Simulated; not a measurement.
# Single-point calculation, with input and output: Mo

The run: single-point calculation of Mo (3 atoms in the cell). Method and program: DFT PBE, scalar-relativistic, plane waves, PAW, no spin polarisation.

The structure derives from an entry of the Crystallography Open Database. It belongs to a series of runs on one base structure; here: band edges of the strained film's bulk. Figures and captions count atoms from 1; the log counts them from 0 in places.

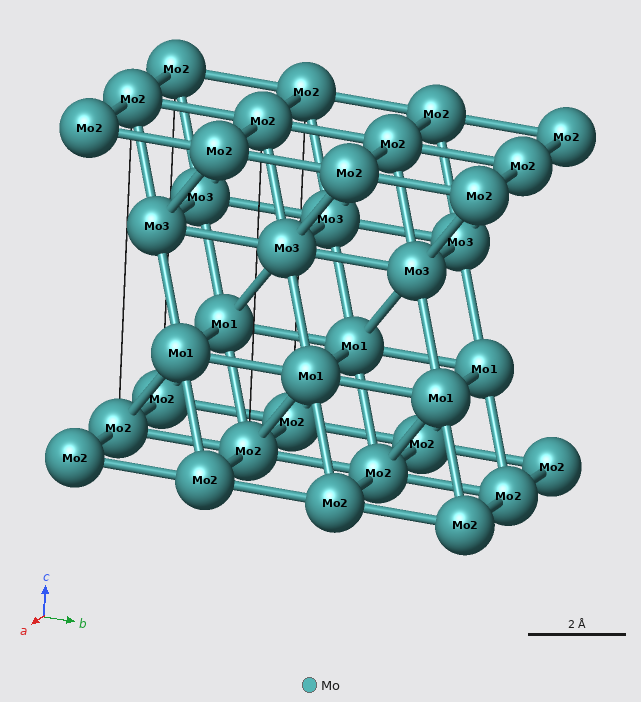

The input geometry (ball-and-stick view of the reduced cell, repeated 2 × 3 × 1, seen slightly off an axis; atoms are numbered from 1 in the order of the input). Near neighbours in the crystal (not all of them lie inside the picture): Mo has 8 Mo at 2.74 Å.

## Input
```yaml
crystal:
  lattice:
    - [7.7354120448, 0.0, -0.0015993334]
    - [-3.8677060224, 6.6990634827, 0.0007996667]
    - [-2.5786594893, 0.0, 0.9132991628]
  atoms:
    - { symbol: Mo, position: [0.3333333333, 0.6666666667, 0.0] }
    - { symbol: Mo, position: [0.0, 0.0, 0.0] }
    - { symbol: Mo, position: [0.6666666667, 0.3333333333, 0.0] }
basis:
  ecutwfc: 420
kpoints:
  mp_grid: { grid: [6, 6, 37] }
hamiltonian:
  xc: pbe
scf:
  occupations: { method: gaussian, width: 0.1 }
output:
  forces: true
  stress: true
  eigenvalues: true
```

Run as:
```bash
dft run input.yaml --threads 8 --pin off --max-ram 20480MiB --backend cpu --events-out ev --progress --plain --runs-dir out
```

## The program's output
```
basis.fft_grid_basis auto: the FFT boxes are laid along the combinations [[1, 0, 3], [1, 1, 1], [0, 0, 1]] of the cell's own vectors, 2.738, 6.883 and 2.736 Å long. The dense box has 25×48×20 points. Along the cell's own vectors, as sized, it would have 54×54×20, 2.43 times as many. Of the 12 symmetry operations that the crystal satisfies within crystal.symmetry.tolerance (time reversal apart; of a slab, those that keep its plane) the dense box along the cell's own vectors carries 12, and the one as laid loses 10 of those. basis.fft_grid_basis: typed keeps the cell's own vectors: state it where this run's energies or levels are differenced outside the engine with another run's, or held beside a run that keeps those vectors.
Engine: dft, x86_64-unknown-linux-gnu
Pseudopotentials: kind: paw
Pseudopotential: Mo, paw, valence charge 14, recommended cutoff 420 eV (normal), Mo.paw
Functional definition: PBE
  parameter kappa = 0.804
  parameter beta = 0.06672455060314922
  exchange = pbe_x(kappa = kappa, mu = beta*pi^2/3)
  correlation = pbe_c(beta = beta)
Crystal: 3 atoms, lattice volume = 47.300 Å³
Basis set: ecut = 420 eV, 933 PW (Γ), FFT grids on a1+3a3, a1+a2+a3, a3, exchange–correlation on 50×96×40 points (8 copies of the dense FFT grid, shifted against one another)
Bands: 26, of which v1, the nominal top of the filled ones, is band 21 counted from 1 (20 counted from 0)
Symmetry: 12 space group operations
Space group: C2/m (ITA 12), of the structure as read, at distance tolerance 3.6e-5 Å
k-points: 391 of 1332
Non-local potential: Mo, projectors of the file, l = 0: 3, l = 1: 2, l = 2: 2, l = 3: 1
PAW form: soft (Blöchl's): semilocal exchange-correlation on the pseudo side does not see the compensation charge
PAW one-centre angular grid: Mo, 590 points (default); XC on 64 Gauss nodes
Initial density: superposition of atomic densities (neutral atoms: chi_scale 0, normalization atom), corrected by the library's trained network
Initial wavefunctions: pseudopotential atomic-orbital guess
Functional: x = pbe(κ = 0.804, μ = 0.2195149727645171), c = pbe(β = 0.06672455060314922)
SCF iter   1: F=—  HF=-14868.072717 eV  |F-HF|=—  |Δ(HF+E_count)|=         —  Δρ=3.03e-3  dr2=2.36e-3  ethr=1.77e-3  ⟨swp⟩=5.0  Hψ=40770  notcnv=0
preconditioner: auto → Kerker (q_TF=auto, 2.675 Å⁻¹)  [metal: Δε(μ)=0.018 eV  Ē_g=4.459 eV  σ=0.100 eV  W_gap=0.10  n_scr=12 (ndim 8)  ℏωp=22.9 eV  f_vac=0.000  D(μ)=1.54/eV (n_scr^D=4)]
SCF iter   2: F=—  HF=-14868.072871 eV  |F-HF|=—  |Δ(HF+E_count)|=   1.54e-4  Δρ=1.81e-3  dr2=8.61e-4  ethr=5.61e-6  ⟨swp⟩=2.1  Hψ=17241  notcnv=0
SCF iter   3: F=—  HF=-14868.072772 eV  |F-HF|=—  |Δ(HF+E_count)|=   9.95e-5  Δρ=1.92e-4  dr2=8.55e-6  ethr=2.05e-6  ⟨swp⟩=2.2  Hψ=12462  notcnv=0
SCF iter   4: F=—  HF=-14868.072769 eV  |F-HF|=—  |Δ(HF+E_count)|=   2.50e-6  Δρ=5.43e-5  dr2=3.86e-7  ethr=2.04e-8  ⟨swp⟩=2.1  Hψ=13624  notcnv=0
iter 5 did not close the SCF: its close was put off for the readings that it lacked (scf_convergence_deferred on its scf_iter line)
SCF iter   5: F=-14868.072769 eV  HF=-14868.072769 eV  |F-HF|=3.83e-9  |Δ(HF+E_count)|=   3.65e-7  Δρ=6.36e-6  dr2=1.03e-8  ethr=9.19e-10  ⟨swp⟩=2.1  Hψ=18228  notcnv=0
SCF iter   6: F=-14868.072769 eV  HF=-14868.072769 eV  |F-HF|=6.55e-11  |Δ(HF+E_count)|=  1.47e-10  Δρ=9.41e-7  dr2=8.64e-11  ethr=2.45e-11  ⟨swp⟩=3.2  Hψ=31733  notcnv=0
SCF 1 converged in 6 iterations: F = -14868.072769 eV  dr2 = 8.64e-11
  greatest PAW one-centre occupation: 0.998 electrons in one spin orbital (limit 2), on the Mo atom at site 2 (counted from 0), in its partial waves of l = 0
```

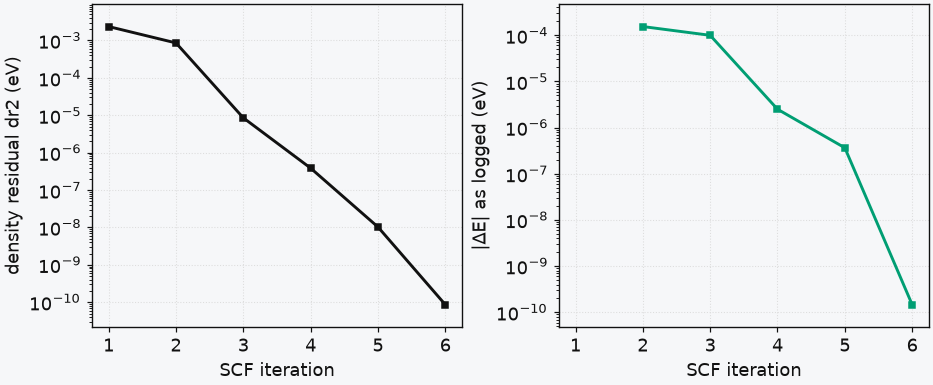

Convergence of the self-consistent field: density residual dr2 and size of the energy change against the SCF iteration. The residual falls at every step.

```
SCF converged after 6 iterations
Free energy (F): -14868.072769 eV
Harris-Foulkes:  -14868.072769 eV  (|F-HF|=6.55e-11)
Internal energy: -14868.064997 eV  (E = F + TS)
E sigma→0 (E₀):  -14868.068883 eV
Entropy (-TS):   -0.007773 eV (-2.591 meV/atom)
Fermi energy:    20.926144 eV
--- Per-component energies (eV) ---
  E_band       = -173.126720
  E_kinetic    = 1321.988151
  E_local      = -2369.788742  (includes V_loc(G=0)·N_el)
  E_nonlocal   = 427.594293
  E_hartree    = 782.834647
  E_xc         = -550.530288
  E_vxc        = -687.112144  (∫ρ·V_xc dr)
  E_paw        = -9603.526870  (= ΣΔE_a)
  E_vpaw       = -431.477522  (= ΣTr[D̂ρ^β])
  E_aug_tail   = 0.000126  (compensation charges beyond the density's cutoff)
  E_ewald      = -4876.636314
  E_smearing   = -0.007773  (= −TS)
  E_closure    = 0.000000  (closes the sum)
  Σ components = -14868.072769   (vs F -14868.072769, Δ=0.00e0)
--- Forces (eV/Å), atoms counted from 1 ---
  atom   1  Mo     0.00000000     0.00000000     0.00000000
  atom   2  Mo     0.00000000     0.00000000     0.00000000
  atom   3  Mo     0.00000000     0.00000000    -0.00000000
  max |Σ_I F_I| component: 1.19e-27 eV/Å
--- Stress (GPa, compression-positive) ---
        0.723405       0.000000      -0.001678
       -0.000000       0.445873       0.000000
       -0.001678       0.000000       0.001189
  P = ⅓ Tr σ = 0.3902 GPa (3.902 kbar)
--- Band table (eV; the first three rows and the last of 391) ---
  k-point 0: bands = ["-40.3897", "-40.1986", "-40.1986", "-14.7060", "-14.7060", "-13.9988", "-13.9988", "-13.6793", "-13.6793", "-13.6747", "-13.6659", "-13.6654", "13.6959", "15.9144", "15.9144", "17.9650", "17.9650", "19.5399", "19.5408", "19.5554", "20.1876", "20.1876", "22.3239", "22.3239", "22.5346", "22.5391"]
  k-point 1: bands = ["-40.3791", "-40.1918", "-40.1918", "-14.6998", "-14.6998", "-14.0173", "-14.0173", "-13.7422", "-13.7143", "-13.7143", "-13.6729", "-13.6723", "13.8873", "16.0894", "16.0894", "18.0681", "18.0681", "19.4595", "19.4606", "19.7674", "19.8262", "19.8262", "22.0502", "22.0502", "22.4614", "22.4656"]
  k-point 2: bands = ["-40.3491", "-40.1730", "-40.1730", "-14.6896", "-14.6896", "-14.0828", "-14.0828", "-13.9259", "-13.7868", "-13.7868", "-13.6946", "-13.6940", "14.4246", "16.5342", "16.5342", "18.2327", "18.2327", "19.2092", "19.2096", "19.2619", "19.2619", "20.4097", "21.5920", "21.5920", "22.3396", "22.3425"]
  k-point 390: bands = ["-40.1579", "-40.1502", "-40.1167", "-14.9467", "-14.8701", "-14.7702", "-14.3707", "-14.0786", "-14.0769", "-13.8413", "-13.7139", "-13.6840", "15.7601", "15.9813", "16.9834", "17.6730", "17.8418", "18.0562", "19.3012", "20.5313", "21.3928", "22.3354", "22.5696", "22.6354", "23.3136", "23.3188"]
```

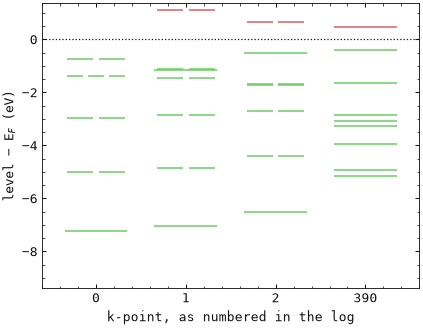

Kohn–Sham levels near the Fermi level (dotted) at the few k-points that the log prints; levels within 0.02 eV of each other stand side by side. The system is metallic on the full mesh.

## Summary

- outcome: converged
- space group (tolerance 0.01 Å): Im-3m (229)
- electrons treated: 42
- free energy: −14868.0728 eV
- Fermi energy: 20.926 eV
- gap on the k-point mesh: none (metallic)
- pressure: 0.39 GPa
- largest force (length of the vector): under 0.001 eV/Å
- hardware: 8 threads of Intel Xeon (Granite Rapids), 32 GiB of memory available, shared host
- wall time: 5 s (CPU time 27 s)
- peak memory: 0.67 GiB
